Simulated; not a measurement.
HfO₂: single-point calculation

The run: single-point calculation of HfO₂ (6 atoms in the cell). Method and program: DFT, revPBE, plane waves, PAW, no spin polarisation.

The structure derives from a Materials Project entry.

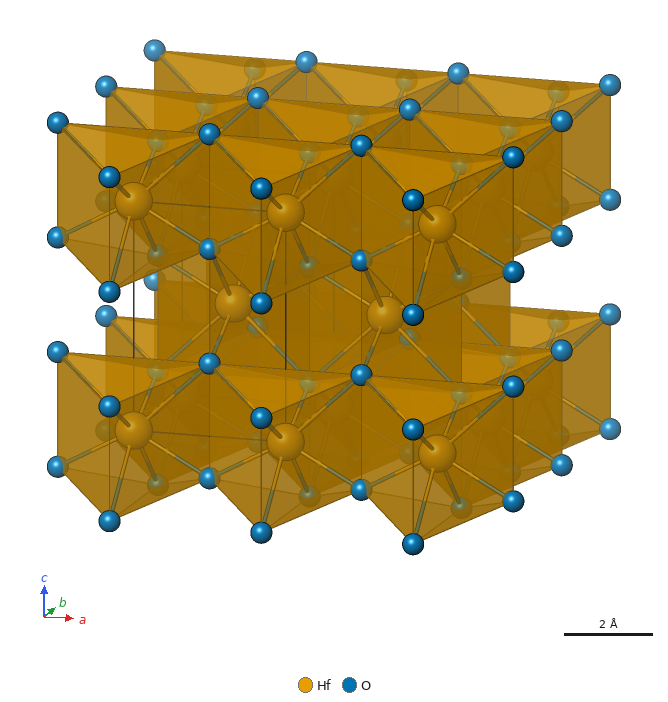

The input geometry (polyhedral view of the cell of the calculation, repeated 2 × 2 × 1, seen slightly off an axis; polyhedra are completed across the faces of the cell).

## Input
```yaml
crystal:
  lattice:
    - [3.6245209855, 0.0, 0.0]
    - [0.0, 3.6245209855, 0.0]
    - [0.0, 0.0, 5.3706451698]
  atoms:
    - { symbol: Hf, position: [0.5, 0.5, 0.5] }
    - { symbol: Hf, position: [0.0, 0.0, 0.0] }
    - { symbol: O, position: [0.0, 0.5, 0.683304136] }
    - { symbol: O, position: [0.5, 0.0, 0.816695864] }
    - { symbol: O, position: [0.5, 0.0, 0.316695864] }
    - { symbol: O, position: [0.0, 0.5, 0.183304136] }
kpoints:
  mp_grid: { grid: [4, 4, 4] }
hamiltonian:
  xc: revpbe
scf:
  occupations: { method: gaussian, width: 0.02 }
output:
  forces: true
  eigenvalues: true
  stress: true
```

Command:
```bash
dft run input.yaml --threads 2 --pin off --max-ram 5120MiB --backend cpu --events-out ev --progress --plain --runs-dir out
```

## What the program printed
```
Engine: dft, aarch64-unknown-linux-gnu
Pseudopotentials: kind: paw
Pseudopotential: Hf, paw, valence charge 26, recommended cutoff 420 eV (normal), Hf.paw
Pseudopotential: O, paw, valence charge 6, recommended cutoff 420 eV (normal), O.paw
Functional definition: revPBE
  parameter kappa = 1.245
  parameter beta = 0.06672455060314922
  exchange = pbe_x(kappa = kappa, mu = beta*pi^2/3)
  correlation = pbe_c(beta = beta)
Crystal: 6 atoms, lattice volume = 70.555 Å³
Basis set: ecut = 420 eV, 1385 PW (Γ), exchange–correlation on 50×50×72 points (8 copies of the dense FFT grid, shifted against one another)
Bands: 46, of which v1, the nominal top of the filled ones, is band 38 counted from 1 (37 counted from 0)
Symmetry: 16 space group operations
Space group: P42/nmc (ITA 137), of the structure as read, at distance tolerance 4.1e-5 Å
k-points: 18 of 64
Non-local potential: Hf, projectors of the file, l = 0: 3, l = 1: 2, l = 2: 2, l = 3: 3
Non-local potential: O, projectors of the file, l = 0: 2, l = 1: 2, l = 2: 1
PAW form: soft (Blöchl's): semilocal exchange-correlation on the pseudo side does not see the compensation charge
PAW frozen core: Hf, regenerated for the run's functional, and the local potential with it (the file was generated under x = pbe(κ = 0.804, μ = 0.2195149727645171), c = pbe(β = 0.06672455060314922))
PAW frozen core: O, regenerated for the run's functional, and the local potential with it (the file was generated under x = pbe(κ = 0.804, μ = 0.2195149727645171), c = pbe(β = 0.06672455060314922))
PAW one-centre angular grid: Hf, 590 points (default); XC on 64 Gauss nodes
PAW one-centre angular grid: O, 110 points (default); XC on 64 Gauss nodes
Initial density: superposition of atomic densities (neutral atoms: chi_scale 0, normalization atom), corrected by the library's trained network
Initial wavefunctions: pseudopotential atomic-orbital guess
Functional: x = revpbe(κ = 1.245, μ = 0.2195149727645171), c = pbe(β = 0.06672455060314922)
SCF iter   1: F=—  HF=-33745.559320 eV  |F-HF|=—  |Δ(HF+E_count)|=         —  Δρ=3.60e-3  dr2=5.77e-3  ethr=1.77e-3  ⟨swp⟩=6.1  Hψ=2656  notcnv=0
preconditioner: auto → Resta (q_TF=auto, 2.762 Å⁻¹)  ε∞=5.3  [insulator: Δε(μ)=4.808 eV  Ē_g=18.151 eV  σ=0.020 eV  W_gap=1.00  n_scr=28 (ndim 8)  ℏωp=37.5 eV  f_vac=0.064  D(μ)=0.00/eV (n_scr^D=0)  ε∞_Penn≈5.3]
SCF iter   2: F=—  HF=-33745.560184 eV  |F-HF|=—  |Δ(HF+E_count)|=   8.64e-4  Δρ=1.87e-3  dr2=1.07e-3  ethr=7.59e-6  ⟨swp⟩=2.0  Hψ=1593  notcnv=0  defer=60
SCF iter   3: F=—  HF=-33745.560691 eV  |F-HF|=—  |Δ(HF+E_count)|=   5.07e-4  Δρ=7.21e-4  dr2=3.38e-4  ethr=1.40e-6  ⟨swp⟩=2.0  Hψ=981  notcnv=0  defer=24
automatic band count: iteration 3 solves 44 bands in place of 46: the levels show a gap, and the empty bands left out lie too high to hold charge; the band table lists the bands solved (type scf.n_extra_bands for more)
SCF iter   4: F=—  HF=-33745.560785 eV  |F-HF|=—  |Δ(HF+E_count)|=   9.38e-5  Δρ=1.88e-4  dr2=2.81e-5  ethr=4.45e-7  ⟨swp⟩=2.0  Hψ=1307  notcnv=0  defer=24
SCF iter   5: F=—  HF=-33745.560950 eV  |F-HF|=—  |Δ(HF+E_count)|=   1.65e-4  Δρ=1.35e-4  dr2=1.25e-5  ethr=3.69e-8  ⟨swp⟩=2.1  Hψ=1429  notcnv=0  defer=24
SCF iter   6: F=—  HF=-33745.560963 eV  |F-HF|=—  |Δ(HF+E_count)|=   1.27e-5  Δρ=6.11e-5  dr2=3.42e-6  ethr=1.64e-8  ⟨swp⟩=2.0  Hψ=1220  notcnv=0  defer=24
SCF iter   7: F=—  HF=-33745.560968 eV  |F-HF|=—  |Δ(HF+E_count)|=   4.87e-6  Δρ=1.88e-5  dr2=3.25e-7  ethr=4.51e-9  ⟨swp⟩=2.1  Hψ=1315  notcnv=0  defer=24
SCF iter   8: F=-33745.560968 eV  HF=-33745.560968 eV  |F-HF|=2.43e-8  |Δ(HF+E_count)|=   5.62e-7  Δρ=3.68e-6  dr2=1.13e-8  ethr=1.32e-10  ⟨swp⟩=7.4  Hψ=3500  notcnv=0
SCF 1 converged in 8 iterations: F = -33745.560968 eV  dr2 = 1.13e-8
  greatest PAW one-centre occupation: 0.999 electrons in one spin orbital (limit 2), on the Hf atom at site 1 (counted from 0), in its partial waves of l = 0
SCF converged after 8 iterations
Free energy (F): -33745.560968 eV
Harris-Foulkes:  -33745.560968 eV  (|F-HF|=2.43e-8)
Internal energy: -33745.560968 eV  (E = F + TS)
E sigma→0 (E₀):  -33745.560968 eV
Fermi energy:    16.205588 eV
--- Per-component energies (eV) ---
  E_band       = -12.597235
  E_kinetic    = 1540.808408
  E_local      = -12061.686452  (includes V_loc(G=0)·N_el)
  E_nonlocal   = -2299.589300
  E_hartree    = 5501.611412
  E_xc         = -896.162027
  E_vxc        = -908.405107  (∫ρ·V_xc dr)
  E_paw        = -14506.523426  (= ΣΔE_a)
  E_vpaw       = 2713.045833  (= ΣTr[D̂ρ^β])
  E_aug_tail   = 0.009828  (compensation charges beyond the density's cutoff)
  E_ewald      = -11023.703181
  E_core_change = -0.326231  (= ΣΔE_core)
  E_smearing   = -0.000000  (= −TS)
  E_closure    = 0.000000  (closes the sum)
  Σ components = -33745.560968   (vs F -33745.560968, Δ=0.00e0)
--- Forces (eV/Å), atoms counted from 1 ---
  atom   1  Hf    -0.00000000     0.00000000    -0.00000000
  atom   2  Hf     0.00000000     0.00000000     0.00000000
  atom   3  O     -0.00000000     0.00000000     0.09978591
  atom   4  O      0.00000000     0.00000000    -0.09978591
  atom   5  O     -0.00000000     0.00000000    -0.09978591
  atom   6  O      0.00000000     0.00000000     0.09978591
  max |Σ_I F_I| component: 2.78e-17 eV/Å
--- Stress (GPa, compression-positive) ---
       -0.074040      -0.000000      -0.000000
       -0.000000      -0.074040       0.000000
       -0.000000       0.000000      -0.651211
  P = ⅓ Tr σ = -0.2664 GPa (-2.664 kbar)
--- Band table (eV; the first three rows and the last of 18) ---
  k-point 0: bands = ["-46.6029", "-46.5924", "-15.5497", "-15.2489", "-15.2367", "-15.2367", "-15.1608", "-15.1608", "-3.9189", "-2.5204", "-2.3676", "-1.9589", "3.5248", "3.5248", "3.5290", "3.5297", "3.5297", "3.5507", "3.5652", "3.5659", "3.5659", "3.5689", "3.5704", "3.5751", "3.5751", "3.7057", "9.1596", "9.4399", "9.7143", "9.7143", "11.4637", "11.4637", "12.3985", "12.3985", "12.7525", "13.6124", "13.7609", "13.7609", "18.5982", "18.6416", "19.6384", "19.7735", "20.4588", "21.1275"]
  k-point 1: bands = ["-46.6013", "-46.5939", "-15.5081", "-15.2955", "-15.2257", "-15.2257", "-15.1719", "-15.1719", "-3.7213", "-2.6474", "-2.4329", "-2.0174", "3.5249", "3.5249", "3.5296", "3.5318", "3.5318", "3.5533", "3.5583", "3.5643", "3.5643", "3.5662", "3.5744", "3.5744", "3.5827", "3.6797", "9.5846", "9.8496", "9.8496", "9.9585", "11.0076", "11.0076", "12.0836", "12.7532", "12.7532", "12.8013", "13.7869", "13.7869", "18.7475", "18.9371", "19.5736", "19.8373", "20.8076", "21.9050"]
  k-point 2: bands = ["-46.5976", "-46.5976", "-15.4042", "-15.4042", "-15.2011", "-15.2011", "-15.1966", "-15.1966", "-3.2168", "-3.2168", "-2.2190", "-2.2190", "3.5253", "3.5253", "3.5337", "3.5337", "3.5390", "3.5390", "3.5597", "3.5597", "3.5626", "3.5626", "3.5735", "3.5735", "3.6266", "3.6266", "10.1048", "10.1048", "10.5469", "10.5469", "10.7259", "10.7259", "11.2587", "11.2587", "12.9925", "12.9925", "13.8129", "13.8129", "19.1358", "19.1358", "19.5668", "19.5668", "22.0802", "22.0802"]
  k-point 17: bands = ["-46.5892", "-46.5892", "-15.4417", "-15.4417", "-15.4417", "-15.4417", "-15.3141", "-15.3141", "-2.1949", "-2.1949", "-2.1949", "-2.1949", "3.5127", "3.5127", "3.5141", "3.5141", "3.5293", "3.5293", "3.5293", "3.5293", "3.5418", "3.5418", "3.5933", "3.5933", "3.5933", "3.5933", "9.6511", "9.6511", "9.7525", "9.7525", "12.0950", "12.0950", "12.0950", "12.0950", "12.2227", "12.2227", "13.6402", "13.6402", "19.5988", "19.5988", "20.2975", "20.2975", "20.6376", "20.6376"]
```

## Key numbers

| quantity | value |
| --- | --- |
| outcome | converged |
| space group (tolerance 0.01 Å) | P4₂/nmc (137) |
| electrons treated | 76 |
| free energy | −33745.5610 eV |
| Fermi energy | 16.206 eV |
| gap on the k-point mesh | 4.79 eV |
| pressure | −0.27 GPa |
| largest force (length of the vector) | 0.100 eV/Å |
| hardware | 2 threads of Arm Neoverse V2, 24 GiB of memory available, shared host |
| wall time | 1.9 s (CPU time 3.5 s) |
| peak memory | 0.35 GiB |

Settings chosen away from the usual ones: hamiltonian.xc set to revpbe (from r2scan); kpoints.mp_grid.grid set to [4, 4, 4] (from [6, 6, 6]); basis.ecutwfc removed. These settings are looser than, or depart from, a standard set-up, so the numbers are not reference values for this system. Spin–orbit coupling is left out, which matters for Hf.
